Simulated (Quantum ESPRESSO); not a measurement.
# PtS2 (P-3m1): functionals and potentials for phonons, part 2 of 6

Wanted: the same phonon run on PtS2 (P-3m1) at several levels.

Quantum ESPRESSO 7.5; DFT LDA, scalar-relativistic, plane waves, PseudoDojo norm-conserving pseudopotentials.

So far. Step 2 (A first look): A gap of 0.85 eV opens on this mesh, so the crystal is taken as an insulator; the start stands at 3.4 GPa. Step 4 (Self-consistent run for the response): The cell stands at -0.0060 GPa, close enough for phonons.

### 5. Zone-centre response

At q = 0 one unit cell holds all displacements; symmetry groups them into irreducible representations that are solved one by one. With smeared occupations no response to a homogeneous field can be asked.

The input, ph.in:

```
phonons
&inputph
   prefix = 'x'
   outdir = './tmp'
   fildyn = 'g.dyn'
   tr2_ph = 1.0d-18
   alpha_mix(1) = 0.4
   nmix_ph = 8
/
0.000000000000 0.000000000000 0.000000000000
```

Run with:

```
$ OMP_NUM_THREADS=1 mpirun -n 8 ph.x -nk 8 -in ph.in > ph.out
```

Log:

```text
[banners, grids, parts of the stress and lines that vanish by symmetry left out]
[banner, memory and clock lines left out]
Program PHONON v.7.5

     ./tmp/x.save/

     IMPORTANT: XC functional enforced from input :
     Exchange-correlation= PW
                           (   1   4   0   0   0   0   0)
     Any further DFT definition will be discarded
     Please, verify this is what you really want

     G-vector sticks info

     Reading collected, re-writing distributed wavefunctions in ./tmp/

     Number and degeneracy of irreps per q-point
       N         xq(1)         xq(2)         xq(3)   N irreps
       1   0.000000000   0.000000000   0.000000000       6
        1   2   1   1   2   2

     Calculation of q =    0.0000000   0.0000000   0.0000000

     phonons

     bravais-lattice index     =            0
     lattice parameter (alat)  =       6.7265  a.u.
     unit-cell volume          =     336.8456 (a.u.)^3
     number of atoms/cell      =            3
     number of atomic types    =            2
     kinetic-energy cut-off    =      84.0000  Ry
     charge density cut-off    =     336.0000  Ry
     convergence threshold     =      1.0E-18
     beta                      =       0.4000
     number of iterations used =            8
     Exchange-correlation= PW
                           (   1   4   0   0   0   0   0)

     celldm(1)=    6.72655  celldm(2)=    0.00000  celldm(3)=    0.00000
     celldm(4)=    0.00000  celldm(5)=    0.00000  celldm(6)=    0.00000

     crystal axes: (cart. coord. in units of alat)
               a(1) = (  1.0000  0.0000  0.0000 )
               a(2) = ( -0.5000  0.8660  0.0000 )
               a(3) = (  0.0000  0.0000  1.2780 )

     reciprocal axes: (cart. coord. in units 2 pi/alat)
               b(1) = (  1.0000  0.5774 -0.0000 )
               b(2) = (  0.0000  1.1547  0.0000 )
               b(3) = (  0.0000 -0.0000  0.7825 )

     Atoms inside the unit cell:

     Cartesian axes

     site n.  atom      mass           positions (alat units)
        1  Pt    195.0840   tau(    1) = (    0.00000    0.00000    0.00000  )
        2  S      32.0600   tau(    2) = (   -0.00000    0.57735    0.33327  )
        3  S      32.0600   tau(    3) = (    0.50000    0.28868    0.94471  )

     Computing dynamical matrix for
                    q = (   0.0000000   0.0000000   0.0000000 )

     13 Sym.Ops. (with q -> -q+G )

     G cutoff =  385.0918  (  35001 G-vectors)     FFT grid: ( 40, 40, 54)

     number of k points=   131  Gaussian smearing, width (Ry)=  0.0030

     PseudoPot. # 1 for Pt read from file:
     ./pseudo/Pt.upf
     Pseudo is Norm-conserving + core correction, Zval = 18.0
     Using radial grid of 1340 points,  8 beta functions with:
                l(1) =   0
                l(2) =   0
                l(3) =   1
                l(4) =   1
                l(5) =   2
                l(6) =   2
                l(7) =   3
                l(8) =   3

     PseudoPot. # 2 for S  read from file:
     ./pseudo/S.upf
     Pseudo is Norm-conserving + core correction, Zval =  6.0
     Using radial grid of 1132 points,  6 beta functions with:
                l(1) =   0
                l(2) =   0
                l(3) =   1
                l(4) =   1
                l(5) =   2
                l(6) =   2

     Mode symmetry, D_3d (-3m)  point group:

     Atomic displacements:
     There are    6 irreducible representations

     Representation     1      1 modes -  To be done

     Representation     2      2 modes -  To be done

     Representation     3      1 modes -  To be done

     Representation     4      1 modes -  To be done

     Representation     5      2 modes -  To be done

     Representation     6      2 modes -  To be done

     Alpha used in Ewald sum =   2.8000

     Representation #   1 mode #   1

     Self-consistent Calculation

     Pert. #  1: Fermi energy shift (Ry) =    -2.4232E-01     6.4623E-27

      iter #   1   av.it.:   8.9
      thresh= 1.000E-02 alpha_mix =  0.400 |ddv_scf|^2 =  1.402E-05

     Pert. #  1: Fermi energy shift (Ry) =     2.6055E-01     6.4623E-27

      iter #   2   av.it.:  14.3
      thresh= 3.745E-04 alpha_mix =  0.400 |ddv_scf|^2 =  3.900E-06

     Pert. #  1: Fermi energy shift (Ry) =     2.6745E-03     6.4623E-27

      iter #   3   av.it.:  14.4
      thresh= 1.975E-04 alpha_mix =  0.400 |ddv_scf|^2 =  3.277E-07

     Pert. #  1: Fermi energy shift (Ry) =     5.1773E-02     6.4623E-27

      iter #   4   av.it.:  14.0
      thresh= 5.725E-05 alpha_mix =  0.400 |ddv_scf|^2 =  2.863E-09

     Pert. #  1: Fermi energy shift (Ry) =     4.7465E-02     6.4623E-27

      iter #   5   av.it.:  15.1
      thresh= 5.351E-06 alpha_mix =  0.400 |ddv_scf|^2 =  3.798E-11

     Pert. #  1: Fermi energy shift (Ry) =     4.6699E-02     6.4623E-27

      iter #   6   av.it.:  14.2
      thresh= 6.163E-07 alpha_mix =  0.400 |ddv_scf|^2 =  7.036E-12

     Pert. #  1: Fermi energy shift (Ry) =     4.6284E-02     6.4623E-27

      iter #   7   av.it.:  15.1
      thresh= 2.653E-07 alpha_mix =  0.400 |ddv_scf|^2 =  4.503E-14

     Pert. #  1: Fermi energy shift (Ry) =     4.6324E-02     6.4623E-27

      iter #   8   av.it.:  15.5
      thresh= 2.122E-08 alpha_mix =  0.400 |ddv_scf|^2 =  1.564E-15

     Pert. #  1: Fermi energy shift (Ry) =     4.6328E-02     6.4623E-27

      iter #   9   av.it.:  15.3
      thresh= 3.955E-09 alpha_mix =  0.400 |ddv_scf|^2 =  5.943E-17

     Pert. #  1: Fermi energy shift (Ry) =     4.6329E-02     6.4623E-27

      iter #  10   av.it.:  15.6
      thresh= 7.709E-10 alpha_mix =  0.400 |ddv_scf|^2 =  2.578E-18

     Pert. #  1: Fermi energy shift (Ry) =     4.6329E-02     6.4623E-27

      iter #  11   av.it.:  15.3
      thresh= 1.606E-10 alpha_mix =  0.400 |ddv_scf|^2 =  3.542E-20

     End of self-consistent calculation

     Convergence has been achieved

     Representation #   2 modes #   2   3

     Self-consistent Calculation
      iter #   1   av.it.:   8.3
      thresh= 1.000E-02 alpha_mix =  0.400 |ddv_scf|^2 =  2.301E-07
      iter #   2   av.it.:  15.5
      thresh= 4.796E-05 alpha_mix =  0.400 |ddv_scf|^2 =  1.322E-08
      iter #   3   av.it.:  15.9
      thresh= 1.150E-05 alpha_mix =  0.400 |ddv_scf|^2 =  6.748E-10
[...]
End of self-consistent calculation

     Convergence has been achieved

     Representation #   3 mode #   4

     Self-consistent Calculation
[...]
End of self-consistent calculation

     Convergence has been achieved

     Representation #   4 mode #   5

     Self-consistent Calculation
[...]
End of self-consistent calculation

     Convergence has been achieved

     Representation #   5 modes #   6   7

     Self-consistent Calculation
[...]
End of self-consistent calculation

     Convergence has been achieved

     Representation #   6 modes #   8   9

     Self-consistent Calculation
[...]
iter #   4   av.it.:  16.7
      thresh= 6.652E-06 alpha_mix =  0.400 |ddv_scf|^2 =  2.752E-10
      iter #   5   av.it.:  16.8
      thresh= 1.659E-06 alpha_mix =  0.400 |ddv_scf|^2 =  3.889E-12
      iter #   6   av.it.:  16.5
      thresh= 1.972E-07 alpha_mix =  0.400 |ddv_scf|^2 =  4.575E-13
      iter #   7   av.it.:  17.2
      thresh= 6.764E-08 alpha_mix =  0.400 |ddv_scf|^2 =  2.031E-15
      iter #   8   av.it.:  17.1
      thresh= 4.506E-09 alpha_mix =  0.400 |ddv_scf|^2 =  4.639E-17
      iter #   9   av.it.:  15.7
      thresh= 6.811E-10 alpha_mix =  0.400 |ddv_scf|^2 =  7.749E-18
      iter #  10   av.it.:  16.9
      thresh= 2.784E-10 alpha_mix =  0.400 |ddv_scf|^2 =  8.557E-20

     End of self-consistent calculation

     Convergence has been achieved

     Number of q in the star =    1
     List of q in the star:
          1   0.000000000   0.000000000   0.000000000

     Diagonalizing the dynamical matrix

     q = (    0.000000000   0.000000000   0.000000000 )

 **************************************************************************
     freq (    1) =       0.021320 [THz] =       0.711172 [cm-1]
     freq (    2) =       0.033411 [THz] =       1.114464 [cm-1]
     freq (    3) =       0.033411 [THz] =       1.114464 [cm-1]
     freq (    4) =       8.981686 [THz] =     299.596804 [cm-1]
     freq (    5) =       8.981686 [THz] =     299.596805 [cm-1]
     freq (    6) =       9.338036 [THz] =     311.483348 [cm-1]
     freq (    7) =       9.338036 [THz] =     311.483348 [cm-1]
     freq (    8) =       9.744548 [THz] =     325.043145 [cm-1]
     freq (    9) =      10.090472 [THz] =     336.581907 [cm-1]
 **************************************************************************

     Mode symmetry, D_3d (-3m)  point group:

     freq (   1-   1) =          0.7  [cm-1]   --> A_2u L_2'       I
     freq (   2-   3) =          1.1  [cm-1]   --> E_u  L_3'       I
     freq (   4-   5) =        299.6  [cm-1]   --> E_g  L_3        R
     freq (   6-   7) =        311.5  [cm-1]   --> E_u  L_3'       I
     freq (   8-   8) =        325.0  [cm-1]   --> A_2u L_2'       I
     freq (   9-   9) =        336.6  [cm-1]   --> A_1g L_1        R
```

Wall time 14 min (8 MPI ranks of Arm Neoverse V1, shared host).

This step gave:

- largest acoustic frequency at the zone centre before the sum rule: 1.11 cm⁻¹
- highest optical zone-centre mode (no LO-TO term): 336.6 cm⁻¹
- lowest optical zone-centre mode: 299.6 cm⁻¹

The acoustic modes at Γ come out as far as 1.1 cm⁻¹ from zero, where they should vanish, a small numerical error.

### 6. Modes with the sum rule

A rigid shift of the crystal must cost nothing, but grids and finite bases break this; the acoustic sum rule is imposed before the matrix is diagonalised again.

The input, dynmat.in:

```
&input
   fildyn = 'g.dyn'
   asr = 'crystal'
   fileig = 'dynmat.eig'
/
```

Run with:

```
$ dynmat.x -in dynmat.in > dynmat.out
```

Log:

```text
[banner, memory and clock lines left out]
Program DYNMAT v.7.5

     Reading Dynamical Matrix from file g.dyn
     ...Force constants read
     ...epsilon and Z* not read (not found on file)
     Acoustic Sum Rule: || Z*(ASR) - Z*(orig)|| =    0.000000E+00
     Acoustic Sum Rule: ||dyn(ASR) - dyn(orig)||=    1.838093E-05
     A direction for q was not specified:TO-LO splitting will be absent

     Polarizability (A^3 units)
     multiply by 1.000000 for Clausius-Mossotti correction
         0.000000    0.000000    0.000000
         0.000000    0.000000    0.000000
         0.000000    0.000000    0.000000

     IR activities are in (D/A)^2/amu units

# mode   [cm-1]    [THz]      IR
    1     -0.00   -0.0000    0.0000
    2     -0.00   -0.0000    0.0000
    3     -0.00   -0.0000    0.0000
    4    299.60    8.9817    0.0000
    5    299.60    8.9817    0.0000
    6    311.48    9.3381    0.0000
    7    311.48    9.3381    0.0000
    8    325.04    9.7446    0.0000
    9    336.58   10.0905    0.0000

[end of the log left out, with the tail of the file of modes that dynmat.x writes under the same name]
```

Elapsed: 0.47 s, on 1 thread.

Unit eigenvectors of the mass-weighted matrix after the sum rule; no LO-TO term. The modes at Γ (shares of kinetic energy by element, %):

| mode | frequency (cm⁻¹) | symmetry | Pt % | S % |
| --- | --- | --- | --- | --- |
| 1 | 0.0 | acoustic | 75 | 25 |
| 2 | 0.0 | acoustic | 75 | 25 |
| 3 | 0.0 | acoustic | 75 | 25 |
| 4 | 299.6 | Eg | 0 | 100 |
| 5 | 299.6 | Eg | 0 | 100 |
| 6 | 311.5 | Eu | 25 | 75 |
| 7 | 311.5 | Eu | 25 | 75 |
| 8 | 325.0 | A2u | 25 | 75 |
| 9 | 336.6 | A1g | 0 | 100 |

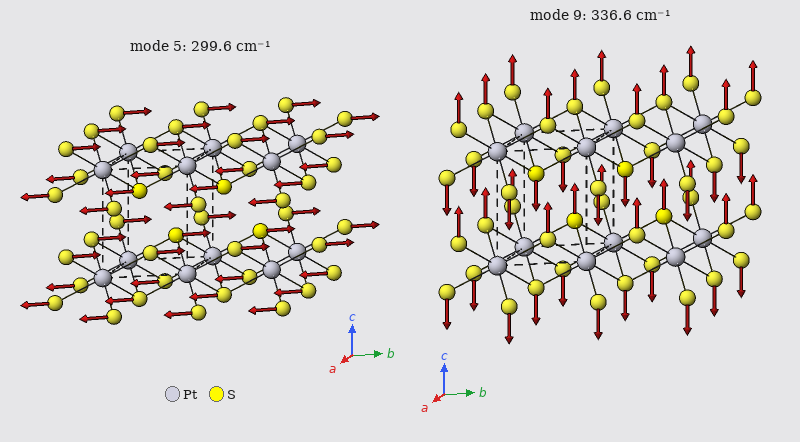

Displacement patterns of modes 5 and 9 at Γ; arrows are exaggerated. 1×2×1 cells are drawn. Some periodic images of atoms are drawn too.

The rule moves no optical mode by more than 0.1 cm⁻¹.

### 7. Relaxing the cell and atoms, PBEsol, PseudoDojo NC

Each level has its own equilibrium cell, and frequencies belong to that cell.

The potential files change with the level, under the same file names as before.

This step: DFT PBEsol, scalar-relativistic, plane waves, PseudoDojo norm-conserving pseudopotentials (Quantum ESPRESSO 7.5).

The input, relax.in:

```
&control
   calculation = 'vc-relax'
   prefix = 'x'
   outdir = './tmp'
   pseudo_dir = './pseudo'
   tprnfor = .true.
   tstress = .true.
   forc_conv_thr = 2.0d-05
   etot_conv_thr = 1.0d-07
   nstep = 40
/
&system
   ibrav = 0
   nat = 3
   ntyp = 2
   ecutwfc = 101
   occupations = 'smearing'
   smearing = 'mv'
   degauss = 0.02
/
&electrons
   conv_thr = 1.0d-11
   mixing_beta = 0.7
   electron_maxstep = 100
/
&ions
/
&cell
   press_conv_thr = 0.2
/
ATOMIC_SPECIES
 Pt    195.0840  Pt.upf
 S      32.0600  S.upf
CELL_PARAMETERS angstrom
     3.559536824    0.000000000    0.000000000
    -1.779768412    3.082649316    0.000000000
     0.000000000    0.000000000    4.549007616
ATOMIC_POSITIONS crystal
 Pt     0.000000000   0.000000000   0.000000000
 S      0.333333333   0.666666667   0.260779241
 S      0.666666667   0.333333333   0.739220759
K_POINTS automatic
 9 9 6 0 0 0
```

Run with:

```
$ OMP_NUM_THREADS=1 mpirun -n 8 pw.x -nk 8 -in relax.in > relax.out
```

Log:

```text
[banners, grids, parts of the stress and lines that vanish by symmetry left out]
[banner, memory and clock lines left out]
Program PWSCF v.7.5

[...]
kinetic-energy cutoff     =     101.0000  Ry
     charge density cutoff     =     404.0000  Ry
     scf convergence threshold =      1.0E-11
[...]
energy convergence thresh.=      1.0E-07
     force convergence thresh. =      2.0E-05
     press convergence thresh. =      2.0E-01
     Exchange-correlation= PBESOL
                           (   1   4  10   8   0   0   0)
[...]
12 Sym. Ops., with inversion, found
[...]
number of k points=    62  Marzari-Vanderbilt smearing, width (Ry)=  0.0200
[...]
End of self-consistent calculation
[...]
the Fermi energy is    13.0428 ev
!    total energy              =    -305.27308804 Ry
[...]
Exchange-correlation= PBESOL
                           (   1   4  10   8   0   0   0)
[...]
12 Sym. Ops., with inversion, found
[...]
number of k points=    62  Marzari-Vanderbilt smearing, width (Ry)=  0.0200
[...]
c_bands:  1 eigenvalues not converged
     c_bands:  1 eigenvalues not converged
[...]
End of self-consistent calculation
[...]
the Fermi energy is    12.1033 ev
!    total energy              =    -305.27404440 Ry
[...]
convergence has been achieved in  12 iterations
[...]
atom    1 type  1   force =     0.00000000    0.00000000    0.00000000
     atom    2 type  2   force =    -0.00000000    0.00000000   -0.00000514
     atom    3 type  2   force =     0.00000000    0.00000000    0.00000514
     Total force =     0.000007     Total SCF correction =     0.000001
[...]
total   stress  (Ry/bohr**3)                   (kbar)     P=       -0.01
[...]
XML data file, charge density, pseudopotentials, collected wavefunctions
```

It took 3.7 min on 8 MPI ranks; 30 min of CPU time.

Step by step:

```csv
step,energy less that of the first step (eV),largest force (eV/Å),volume (Å³)
1,0.0000,0.1427,49.92
2,-0.0076,0.0791,50.67
3,-0.0080,0.0775,50.75
4,-0.0086,0.0697,50.85
5,-0.0094,0.0553,50.98
6,-0.0103,0.0358,51.17
7,-0.0114,0.0116,51.43
8,-0.0122,0.0155,51.81
9,-0.0126,0.0278,52.12
10,-0.0127,0.0235,52.24
11,-0.0128,0.0103,52.31
12,-0.0128,0.0021,52.28
13,-0.0128,0.0003,52.24
14,-0.0128,0.0001,52.23
15,-0.0130,0.0001,52.23
```

| conventional cell, symmetrised | before | after | change |
| --- | --- | --- | --- |
| a (Å) | 3.560 | 3.573 | +0.4 % |
| b (Å) | 3.560 | 3.573 | +0.4 % |
| c (Å) | 4.549 | 4.725 | +3.9 % |
| volume (Å³/atom) | 16.64 | 17.41 | +4.6 % |

The atoms that moved most (Å, as changes of fractional coordinates times the final cell):

```
atom     dx     dy      dz  length
  S2  0.000  0.000  -0.037   0.037
  S3  0.000  0.000   0.037   0.037
```

The relaxed structure:

```xyz
3
Lattice="3.5726 0.0000 0.0000 -1.7863 3.0939 0.0000 0.0000 0.0000 4.7253" Properties=species:S:1:pos:R:3 pbc="T T T"
Pt    0.0000    0.0000    0.0000
S     0.0000    2.0626    1.1952
S     1.7863    1.0313    3.5301
```

Numbers from this step:

| Property | Result |
| --- | --- |
| volume per atom | 17.41 Å³ |
| pressure | -3.33e-4 GPa |

The volume changes by +4.6 % from the cell with which this run began.

### 8. Self-consistent run for the response, PBEsol, PseudoDojo NC

The input, scf.in:

```
&control
   calculation = 'scf'
   prefix = 'x'
   outdir = './tmp'
   pseudo_dir = './pseudo'
   tprnfor = .true.
   tstress = .true.
/
&system
   ibrav = 0
   nat = 3
   ntyp = 2
   ecutwfc = 84.0
   occupations = 'smearing'
   smearing = 'mv'
   degauss = 0.02
/
&electrons
   conv_thr = 1.0d-12
   mixing_beta = 0.7
   electron_maxstep = 100
/
ATOMIC_SPECIES
 Pt    195.0840  Pt.upf
 S      32.0600  S.upf
CELL_PARAMETERS angstrom
     3.572571365    0.000000000    0.000000000
    -1.786285682    3.093937559    0.000000000
     0.000000000    0.000000000    4.725310264
ATOMIC_POSITIONS crystal
 Pt     0.000000000   0.000000000   0.000000000
 S      0.333333333   0.666666667   0.252938172
 S      0.666666667   0.333333333   0.747061828
K_POINTS automatic
 9 9 6 0 0 0
```

Run with:

```
$ OMP_NUM_THREADS=1 mpirun -n 8 pw.x -nk 8 -in scf.in > scf.out
```

Log:

```text
[banners, grids, parts of the stress and lines that vanish by symmetry left out]
[banner, memory and clock lines left out]
Program PWSCF v.7.5

[...]
kinetic-energy cutoff     =      84.0000  Ry
     charge density cutoff     =     336.0000  Ry
     scf convergence threshold =      1.0E-12
[...]
Exchange-correlation= PBESOL
                           (   1   4  10   8   0   0   0)
[...]
12 Sym. Ops., with inversion, found
[...]
number of k points=    62  Marzari-Vanderbilt smearing, width (Ry)=  0.0200
[...]
End of self-consistent calculation
[...]
the Fermi energy is    12.1033 ev
!    total energy              =    -305.27398966 Ry
[...]
convergence has been achieved in  12 iterations
[...]
atom    1 type  1   force =    -0.00000000    0.00000000    0.00000000
     atom    2 type  2   force =    -0.00000000   -0.00000000   -0.00000213
     atom    3 type  2   force =     0.00000000   -0.00000000    0.00000213
     Total force =     0.000003     Total SCF correction =     0.000002
[...]
total   stress  (Ry/bohr**3)                   (kbar)     P=       -0.03
[...]
XML data file, charge density, pseudopotentials, collected wavefunctions
```

The job ended after 17 s (8 MPI ranks; 2.2 min of CPU time).

Read from the output:

```yaml
pressure: -0.002667 GPa
```

### 9. Zone-centre response, PBEsol, PseudoDojo NC

It starts from a fresh copy of the ground state of step 8.

ph.in is that of step 5.

Run with:

```
$ OMP_NUM_THREADS=1 mpirun -n 8 ph.x -nk 8 -in ph.in > ph.out
```

Log:

```text
[banners, grids, parts of the stress and lines that vanish by symmetry left out]
[banner, memory and clock lines left out]
Program PHONON v.7.5

[...]
Exchange-correlation= PBESOL
                           (   1   4  10   8   0   0   0)
[...]
kinetic-energy cut-off    =      84.0000  Ry
     charge density cut-off    =     336.0000  Ry
     convergence threshold     =      1.0E-18
[...]
Exchange-correlation= PBESOL
                           (   1   4  10   8   0   0   0)
[...]
q = (   0.0000000   0.0000000   0.0000000 )
     13 Sym.Ops. (with q -> -q+G )
     G cutoff =  387.9173  (  36689 G-vectors)     FFT grid: ( 40, 40, 54)
     number of k points=    62  Marzari-Vanderbilt smearing, width (Ry)=  0.0200
[...]
Mode symmetry, D_3d (-3m)  point group:
[...]
Representation #   1 mode #   1
[...]
End of self-consistent calculation
     Convergence has been achieved
     Representation #   2 modes #   2   3
[...]
Convergence has been achieved
     Representation #   6 modes #   8   9
[...]
End of self-consistent calculation
     Convergence has been achieved
[...]
q = (    0.000000000   0.000000000   0.000000000 )
[...]
freq (    1) =      -0.165554 [THz] =      -5.522303 [cm-1]
     freq (    2) =      -0.161534 [THz] =      -5.388202 [cm-1]
     freq (    3) =      -0.161534 [THz] =      -5.388202 [cm-1]
     freq (    4) =       8.942812 [THz] =     298.300114 [cm-1]
     freq (    5) =       8.942812 [THz] =     298.300114 [cm-1]
     freq (    6) =       9.220657 [THz] =     307.568016 [cm-1]
     freq (    7) =       9.220657 [THz] =     307.568016 [cm-1]
     freq (    8) =       9.649932 [THz] =     321.887075 [cm-1]
     freq (    9) =       9.854098 [THz] =     328.697328 [cm-1]
[...]
Mode symmetry, D_3d (-3m)  point group:
     freq (   1-   1) =         -5.5  [cm-1]   --> A_2u L_2'       I
     freq (   2-   3) =         -5.4  [cm-1]   --> E_u  L_3'       I
     freq (   4-   5) =        298.3  [cm-1]   --> E_g  L_3        R
     freq (   6-   7) =        307.6  [cm-1]   --> E_u  L_3'       I
     freq (   8-   8) =        321.9  [cm-1]   --> A_2u L_2'       I
     freq (   9-   9) =        328.7  [cm-1]   --> A_1g L_1        R
```

Run time: 6.8 min. Hardware: 8 MPI ranks; 55 min of CPU time.

Numbers from this step:

| Property | Result |
| --- | --- |
| largest acoustic frequency at the zone centre before the sum rule | -5.52 cm⁻¹ |
| highest optical zone-centre mode (no LO-TO term) | 328.7 cm⁻¹ |
| lowest optical zone-centre mode | 298.3 cm⁻¹ |

The acoustic modes at Γ come out as far as 5.5 cm⁻¹ from zero, where they should vanish, a small numerical error.

(Continued in part 3 of 6.)

[Host names and launcher messages were left out of these logs when they were recorded.]

[Logs are printed without paths, hosts, clocks, repeated set-up lines and the standing remarks that a program may print on its own settings, such as how far it seeks lower states.]

[Hosts, paths, dates, database ids (printed as entryN), source tags and the programs' standing remarks are cut or masked in the printed files.]
